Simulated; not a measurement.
Geometry relaxation of Al12C (part 1 of 2)

- system: Al12C (slab, 13 atoms in the cell)
- method: DFT PBE, scalar-relativistic, plane waves, PAW, no spin polarisation

The structure derives from an entry of the Crystallography Open Database. The input holds or restrains some coordinates. Forces given for the steps count only the free coordinates. Figures and captions count atoms from 1; the log counts them from 0 in places.

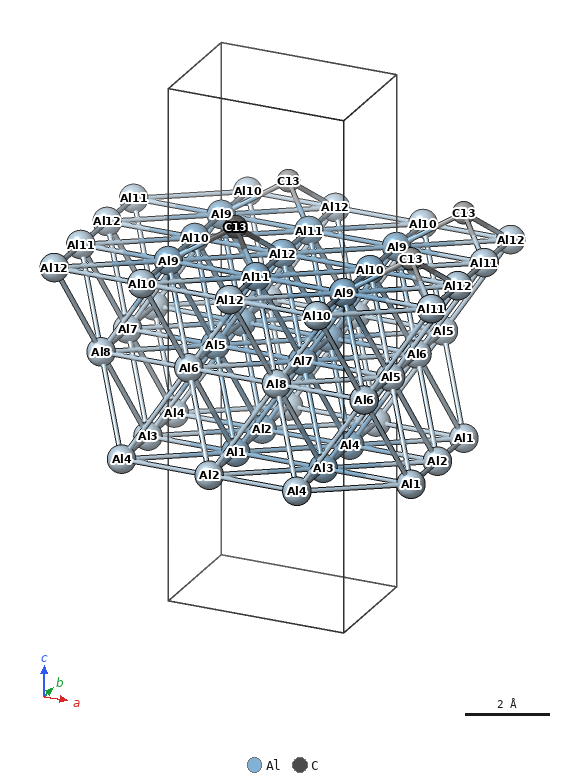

The starting structure (ball-and-stick view of the cell of the calculation, with the vacuum cut short, seen slightly off an axis; neighbours outside the cell are drawn fainter; atoms are numbered from 1 in the order of the input). An atom can appear more than once, as a periodic image.

Summary

- outcome: converged under the restraints of the input
- electrons treated: 40
- free energy: −6696.0330 eV
- work function, top face: 5.38 eV
- work function, bottom face: 4.16 eV
- Fermi energy: −0.195 eV
- gap on the k-point mesh: none (metallic)
- final volume: 568.45 Å³
- work function (upper face): 5.38 eV
- largest force (length of the vector) at the end, held atoms and coordinates included: 0.581 eV/Å
- hardware: 4 threads of Arm Neoverse N1, 98 GiB of memory available, shared host
- wall time: 26 s (CPU time 97 s)
- peak memory: 0.82 GiB

Remarks

Warnings of the run: the exchange-correlation potential is rough where the density is thin.

Input file
```yaml
crystal:
  lattice:
    - [5.7143028096, 0.0, 0.0]
    - [-2.8571514048, 4.948731398, 0.0]
    - [0.0, 0.0, 20.1016424764]
  atoms:
    - { symbol: Al, position: [0.3333333333, 0.1666666667, 0.1989887147] }
    - { symbol: Al, position: [0.3333333333, 0.6666666667, 0.1989887147] }
    - { symbol: Al, position: [0.8333333333, 0.1666666667, 0.1989887147] }
    - { symbol: Al, position: [0.8333333333, 0.6666666667, 0.1989887147] }
    - { symbol: Al, position: [0.1666666667, 0.3333333333, 0.3134533099] }
    - { symbol: Al, position: [0.1666666667, 0.8333333333, 0.3134533099] }
    - { symbol: Al, position: [0.6666666667, 0.3333333333, 0.3134533099] }
    - { symbol: Al, position: [0.6666666667, 0.8333333333, 0.3134533099] }
    - { symbol: Al, position: [0.0, 0.0, 0.4279074452] }
    - { symbol: Al, position: [0.0, 0.5, 0.4279074452] }
    - { symbol: Al, position: [0.5, 0.0, 0.4279074452] }
    - { symbol: Al, position: [0.5, 0.5, 0.4279074452] }
    - { symbol: C, position: [0.3333333333, 0.1666666667, 0.4726636343] }
basis:
  ecutwfc: 420
kpoints:
  mp_grid: { grid: [6, 6, 1] }
hamiltonian:
  xc: pbe
scf:
  occupations: { method: gaussian, width: 0.1 }
output:
  forces: true
  eigenvalues: true
  write_density: true
  write_potential: true
  elf: true
  volumetric_format: npy
relax:
  adjacent_minimum: "off"
  f_tol: 0.025
  max_steps: 16
  constraints:
    - { sites: [0, 1, 2, 3, 4, 5, 6, 7, 8, 9, 10, 11] }
    - { sites: [12], fix: xy }
efield:
  axis: 3
  dipole_correction: true
  ramp_width: 0.04
```

Launched with:
```bash
dft run input.yaml --threads 4 --pin off --max-ram 12288MiB --backend cpu --events-out ev --progress --plain --runs-dir out
```

The program's output
```
Engine: dft, aarch64-unknown-linux-gnu
Pseudopotentials: kind: paw
Pseudopotential: Al, paw, valence charge 3, recommended cutoff 420 eV (normal), Al.paw
Pseudopotential: C, paw, valence charge 4, recommended cutoff 420 eV (normal), C.paw
Functional definition: PBE
  parameter kappa = 0.804
  parameter beta = 0.06672455060314922
  exchange = pbe_x(kappa = kappa, mu = beta*pi^2/3)
  correlation = pbe_c(beta = beta)
Crystal: 13 atoms, lattice volume = 568.445 Å³
Basis set: ecut = 420 eV, 11155 PW (Γ), exchange–correlation on 80×80×270 points (8 copies of the dense FFT grid, shifted against one another)
Bands: 33, of which v1, the nominal top of the filled ones, is band 20 counted from 1 (19 counted from 0)
Symmetry: 6 space group operations
Space group: P3m1 (ITA 156), of the structure as read, at distance tolerance 8.3e-5 Å
k-points: 7 of 36 (time reversal used)
Non-local potential: Al, projectors of the file, l = 0: 2, l = 1: 2, l = 2: 1
Non-local potential: C, projectors of the file, l = 0: 2, l = 1: 2, l = 2: 1
PAW form: soft (Blöchl's): semilocal exchange-correlation on the pseudo side does not see the compensation charge
PAW one-centre angular grid: Al, 110 points (default); XC on 64 Gauss nodes
PAW one-centre angular grid: C, 110 points (default); XC on 64 Gauss nodes
Initial density: superposition of atomic densities (neutral atoms: chi_scale 0, normalization atom), corrected by the library's trained network
Initial wavefunctions: pseudopotential atomic-orbital guess
Functional: x = pbe(κ = 0.804, μ = 0.2195149727645171), c = pbe(β = 0.06672455060314922)
SCF iter   1: F=—  HF=-6695.996260 eV  |F-HF|=—  |Δ(HF+E_count)|=         —  Δρ=2.14e-3  dr2=1.54e-1  ethr=1.77e-3  p=-0.187 e·Å  D=-5.96e-2 V/Å  ΔV_dip=1.20 eV  dr2_dipole=7.90e-3  V_vac-E_F(+/−)=5.25/4.05 eV  ⟨swp⟩=13.9  Hψ=1694  notcnv=0
efield: sawtooth ramp at fractional position 0.8158 (placed from the atoms, in the widest stretch of the axis that holds none; the zero of the levels goes with the place), width 0.0400; the density the first Hamiltonian is built on has a dipole p = -0.187 e·Å; the dipole correction subtracts the counter field D = -5.96e-2 V/Å, which shifts the + side's vacuum level by +1.20 eV against the − side's; the planar-averaged density in the ramp window peaks in size at 3.0e-5 e/Å³
preconditioner: auto → LDOS  [metal: Δε(μ)=0.059 eV  Ē_g=6.472 eV  σ=0.100 eV  W_gap=0.32  n_scr=52 (ndim 8)  ℏωp=9.9 eV  f_vac=0.520  D(μ)=8.83/eV (n_scr^D=52)  β→1.0]
SCF iter   2: F=—  HF=-6695.983234 eV  |F-HF|=—  |Δ(HF+E_count)|=   1.30e-2  Δρ=1.01e-3  dr2=2.01e-2  ethr=3.85e-4  p=-0.169 e·Å  D=-5.39e-2 V/Å  ΔV_dip=1.08 eV  dr2_dipole=8.95e-6  V_vac-E_F(+/−)=5.25/4.17 eV  ⟨swp⟩=1.0  Hψ=287  notcnv=0  defer=10
SCF iter   3: F=—  HF=-6695.982396 eV  |F-HF|=—  |Δ(HF+E_count)|=   8.38e-4  Δρ=4.78e-4  dr2=7.13e-3  ethr=5.03e-5  p=-0.168 e·Å  D=-5.33e-2 V/Å  ΔV_dip=1.07 eV  dr2_dipole=7.46e-4  V_vac-E_F(+/−)=5.24/4.16 eV  ⟨swp⟩=2.3  Hψ=316  notcnv=0  defer=10
SCF iter   4: F=—  HF=-6695.981976 eV  |F-HF|=—  |Δ(HF+E_count)|=   4.20e-4  Δρ=1.67e-4  dr2=4.59e-4  ethr=1.78e-5  p=-0.167 e·Å  D=-5.33e-2 V/Å  ΔV_dip=1.07 eV  dr2_dipole=7.06e-5  V_vac-E_F(+/−)=5.23/4.16 eV  ⟨swp⟩=2.9  Hψ=345  notcnv=0  defer=10
SCF iter   5: F=—  HF=-6695.981950 eV  |F-HF|=—  |Δ(HF+E_count)|=   2.53e-5  Δρ=5.91e-5  dr2=8.75e-5  ethr=1.15e-6  p=-0.167 e·Å  D=-5.31e-2 V/Å  ΔV_dip=1.07 eV  dr2_dipole=1.70e-5  V_vac-E_F(+/−)=5.22/4.16 eV  ⟨swp⟩=2.3  Hψ=333  notcnv=0  defer=10
SCF iter   6: F=-6695.981943 eV  HF=-6695.981951 eV  |F-HF|=7.92e-6  |Δ(HF+E_count)|=   5.67e-7  Δρ=1.64e-5  dr2=7.67e-6  ethr=3.91e-8  p=-0.167 e·Å  D=-5.31e-2 V/Å  ΔV_dip=1.07 eV  dr2_dipole=2.43e-6  V_vac-E_F(+/−)=5.22/4.16 eV  ⟨swp⟩=24.1  Hψ=2646  notcnv=0
SCF 1 converged in 6 iterations: F = -6695.981943 eV  dr2 = 7.67e-6
  greatest PAW one-centre occupation: 0.690 electrons in one spin orbital (limit 2), on the C atom at site 12 (counted from 0), in its partial waves of l = 0
relax step   1: F+E_penalty+E_count = -6695.98194313 eV  Δ(F+E_penalty+E_count) = +0.000e0 eV  max|allowed force component| = 9.764e-1 eV/Å  Δτ_max = 0.0000 Å  (6 SCF iters, dr2 threshold 1.56e-5 eV, accepted)
Initial density: handed on by an earlier stage of this run
Initial wavefunctions: those handed on with the density
iter 1 solved again at ethr=6.42e-5 eV; its pass at ethr=3.10e-3 eV (dr2=2.57e-2 eV) is discarded
SCF iter   1: F=—  HF=-6696.016466 eV  |F-HF|=—  |Δ(HF+E_count)|=         —  Δρ=1.43e-3  dr2=2.54e-2  ethr=6.42e-5  p=-0.167 e·Å  D=-5.31e-2 V/Å  ΔV_dip=1.07 eV  dr2_dipole=1.86e-3  V_vac-E_F(+/−)=5.21/4.15 eV  ⟨swp⟩=1.1  Hψ=660  notcnv=0  defer=26
efield: sawtooth ramp at fractional position 0.8158 (handed on by an earlier solve), width 0.0400; the density the first Hamiltonian is built on has a dipole p = -0.167 e·Å; the dipole correction subtracts the counter field D = -5.31e-2 V/Å, which shifts the + side's vacuum level by +1.07 eV against the − side's; the planar-averaged density in the ramp window peaks in size at 7.4e-7 e/Å³
preconditioner: auto → LDOS  [metal: Δε(μ)=0.076 eV  Ē_g=6.449 eV  σ=0.100 eV  W_gap=0.38  n_scr=52 (ndim 8)  ℏωp=9.9 eV  f_vac=0.518  D(μ)=8.79/eV (n_scr^D=52)  β→1.0]
SCF iter   2: F=—  HF=-6696.012141 eV  |F-HF|=—  |Δ(HF+E_count)|=   4.33e-3  Δρ=8.93e-4  dr2=6.55e-3  ethr=6.34e-5  p=-0.175 e·Å  D=-5.56e-2 V/Å  ΔV_dip=1.12 eV  dr2_dipole=1.04e-3  V_vac-E_F(+/−)=5.27/4.15 eV  ⟨swp⟩=2.0  Hψ=340  notcnv=0  defer=26
SCF iter   3: F=—  HF=-6696.011229 eV  |F-HF|=—  |Δ(HF+E_count)|=   9.12e-4  Δρ=2.62e-4  dr2=1.42e-3  ethr=1.64e-5  p=-0.173 e·Å  D=-5.51e-2 V/Å  ΔV_dip=1.11 eV  dr2_dipole=2.16e-4  V_vac-E_F(+/−)=5.26/4.15 eV  ⟨swp⟩=2.0  Hψ=340  notcnv=0  defer=26
SCF iter   4: F=—  HF=-6696.011106 eV  |F-HF|=—  |Δ(HF+E_count)|=   1.23e-4  Δρ=8.88e-5  dr2=2.34e-4  ethr=3.55e-6  p=-0.175 e·Å  D=-5.56e-2 V/Å  ΔV_dip=1.12 eV  dr2_dipole=6.34e-5  V_vac-E_F(+/−)=5.27/4.16 eV  ⟨swp⟩=2.4  Hψ=324  notcnv=0  defer=26
SCF iter   5: F=-6696.011090 eV  HF=-6696.011097 eV  |F-HF|=6.92e-6  |Δ(HF+E_count)|=   8.57e-6  Δρ=1.97e-5  dr2=8.73e-6  ethr=1.49e-7  p=-0.175 e·Å  D=-5.58e-2 V/Å  ΔV_dip=1.12 eV  dr2_dipole=2.35e-6  V_vac-E_F(+/−)=5.28/4.16 eV  ⟨swp⟩=21.7  Hψ=2538  notcnv=0
SCF 2 converged in 5 iterations: F = -6696.011090 eV  dr2 = 8.73e-6
relax step   2: F+E_penalty+E_count = -6696.01109011 eV  Δ(F+E_penalty+E_count) = -2.915e-2 eV  max|allowed force component| = 6.330e-1 eV/Å  Δτ_max = 0.0363 Å  (5 SCF iters, dr2 threshold 5.96e-5 eV, accepted)
SCF iter   1: F=—  HF=-6696.050288 eV  |F-HF|=—  |Δ(HF+E_count)|=         —  Δρ=2.66e-3  dr2=9.58e-2  ethr=2.20e-3  p=-0.175 e·Å  D=-5.58e-2 V/Å  ΔV_dip=1.12 eV  dr2_dipole=9.65e-3  V_vac-E_F(+/−)=5.26/4.14 eV  ⟨swp⟩=2.4  Hψ=422  notcnv=0  defer=30
efield: sawtooth ramp at fractional position 0.8158 (handed on by an earlier solve), width 0.0400; the density the first Hamiltonian is built on has a dipole p = -0.175 e·Å; the dipole correction subtracts the counter field D = -5.58e-2 V/Å, which shifts the + side's vacuum level by +1.12 eV against the − side's; the planar-averaged density in the ramp window peaks in size at 6.3e-7 e/Å³
preconditioner: auto → LDOS  [metal: Δε(μ)=0.026 eV  Ē_g=6.424 eV  σ=0.100 eV  W_gap=0.15  n_scr=52 (ndim 8)  ℏωp=9.9 eV  f_vac=0.517  D(μ)=9.01/eV (n_scr^D=52)  β→1.0]
SCF iter   2: F=—  HF=-6696.037047 eV  |F-HF|=—  |Δ(HF+E_count)|=   1.32e-2  Δρ=1.67e-3  dr2=2.17e-2  ethr=2.40e-4  p=-0.188 e·Å  D=-5.99e-2 V/Å  ΔV_dip=1.20 eV  dr2_dipole=2.76e-3  V_vac-E_F(+/−)=5.36/4.15 eV  ⟨swp⟩=2.0  Hψ=446  notcnv=0  defer=31
SCF iter   3: F=—  HF=-6696.033478 eV  |F-HF|=—  |Δ(HF+E_count)|=   3.57e-3  Δρ=4.53e-4  dr2=4.49e-3  ethr=5.41e-5  p=-0.186 e·Å  D=-5.94e-2 V/Å  ΔV_dip=1.19 eV  dr2_dipole=7.05e-4  V_vac-E_F(+/−)=5.35/4.15 eV  ⟨swp⟩=2.0  Hψ=339  notcnv=0  defer=31
SCF iter   4: F=—  HF=-6696.033070 eV  |F-HF|=—  |Δ(HF+E_count)|=   4.07e-4  Δρ=1.62e-4  dr2=8.59e-4  ethr=1.12e-5  p=-0.190 e·Å  D=-6.04e-2 V/Å  ΔV_dip=1.21 eV  dr2_dipole=2.27e-4  V_vac-E_F(+/−)=5.37/4.15 eV  ⟨swp⟩=2.6  Hψ=334  notcnv=0  defer=31
SCF iter   5: F=—  HF=-6696.033019 eV  |F-HF|=—  |Δ(HF+E_count)|=   5.14e-5  Δρ=4.91e-5  dr2=5.66e-5  ethr=2.15e-6  p=-0.191 e·Å  D=-6.08e-2 V/Å  ΔV_dip=1.22 eV  dr2_dipole=1.35e-5  V_vac-E_F(+/−)=5.38/4.15 eV  ⟨swp⟩=1.1  Hψ=220  notcnv=0  defer=31
SCF iter   6: F=-6696.033024 eV  HF=-6696.033025 eV  |F-HF|=9.10e-7  |Δ(HF+E_count)|=   5.87e-6  Δρ=1.29e-5  dr2=2.67e-6  ethr=6.26e-8  p=-0.191 e·Å  D=-6.08e-2 V/Å  ΔV_dip=1.22 eV  dr2_dipole=4.84e-8  V_vac-E_F(+/−)=5.38/4.16 eV  ⟨swp⟩=24.1  Hψ=2792  notcnv=0
SCF 3 converged in 6 iterations: F = -6696.033024 eV  dr2 = 2.67e-6
relax step   3: F+E_penalty+E_count = -6696.03302396 eV  Δ(F+E_penalty+E_count) = -2.193e-2 eV  max|allowed force component| = 2.156e-2 eV/Å  Δτ_max = 0.0675 Å  (6 SCF iters, dr2 threshold 2.50e-5 eV, accepted)
iter 1 solved again at ethr=7.36e-9 eV; its pass at ethr=3.10e-3 eV (dr2=2.95e-6 eV) is discarded
SCF iter   1: F=—  HF=-6696.033026 eV  |F-HF|=—  |Δ(HF+E_count)|=         —  Δρ=1.32e-5  dr2=2.94e-6  ethr=7.36e-9  p=-0.191 e·Å  D=-6.08e-2 V/Å  ΔV_dip=1.22 eV  dr2_dipole=7.06e-9  V_vac-E_F(+/−)=5.38/4.16 eV  ⟨swp⟩=1.0  Hψ=630  notcnv=0
efield: sawtooth ramp at fractional position 0.8158 (handed on by an earlier solve), width 0.0400; the density the first Hamiltonian is built on has a dipole p = -0.191 e·Å; the dipole correction subtracts the counter field D = -6.08e-2 V/Å, which shifts the + side's vacuum level by +1.22 eV against the − side's; the planar-averaged density in the ramp window peaks in size at 7.0e-7 e/Å³
preconditioner: auto → LDOS  [metal: Δε(μ)=0.019 eV  Ē_g=6.440 eV  σ=0.100 eV  W_gap=0.11  n_scr=52 (ndim 8)  ℏωp=9.9 eV  f_vac=0.518  D(μ)=8.98/eV (n_scr^D=52)  β→1.0]
SCF iter   2: F=—  HF=-6696.033025 eV  |F-HF|=—  |Δ(HF+E_count)|=   1.54e-6  Δρ=6.38e-6  dr2=2.31e-7  ethr=7.36e-9  p=-0.191 e·Å  D=-6.07e-2 V/Å  ΔV_dip=1.22 eV  dr2_dipole=7.75e-10  V_vac-E_F(+/−)=5.38/4.16 eV  ⟨swp⟩=2.0  Hψ=343  notcnv=0
SCF iter   3: F=-6696.033025 eV  HF=-6696.033025 eV  |F-HF|=7.40e-9  |Δ(HF+E_count)|=   4.07e-7  Δρ=2.21e-6  dr2=6.15e-8  ethr=2.50e-10  p=-0.191 e·Å  D=-6.07e-2 V/Å  ΔV_dip=1.22 eV  dr2_dipole=5.76e-10  V_vac-E_F(+/−)=5.38/4.16 eV  ⟨swp⟩=14.3  Hψ=1757  notcnv=0
SCF 4 converged in 3 iterations: F = -6696.033025 eV  dr2 = 6.15e-8
relax step   4: F+E_penalty+E_count = -6696.03302509 eV  Δ(F+E_penalty+E_count) = -1.134e-6 eV  max|allowed force component| = 2.326e-2 eV/Å  Δτ_max = 0.0000 Å  (3 SCF iters, accepted)
```

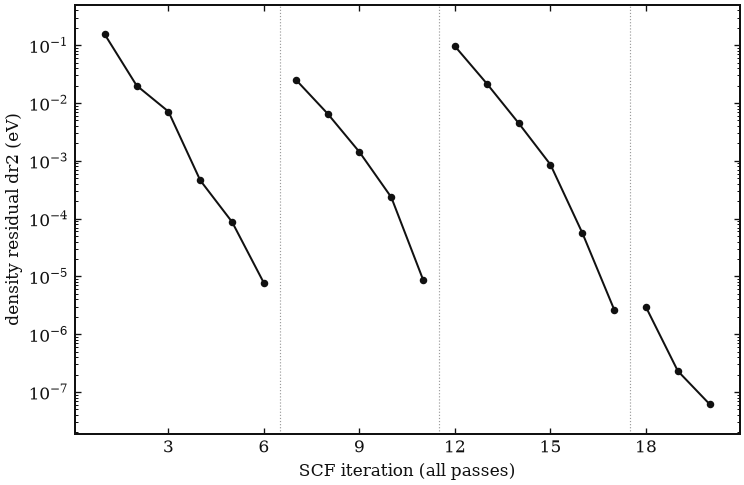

Convergence of the self-consistent field: density residual dr2 against the SCF iteration. The dotted lines part the SCF passes of the relaxation: geometry steps, rejected trials and re-solves on a re-selected basis. The passes take 6, 5, 6 and 3 iterations.

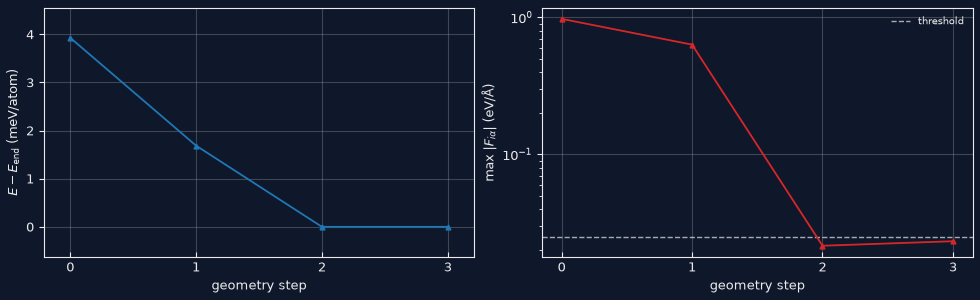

Progress of the restrained relaxation, step by step (the first geometry is step 0 here and step 1 in the log).
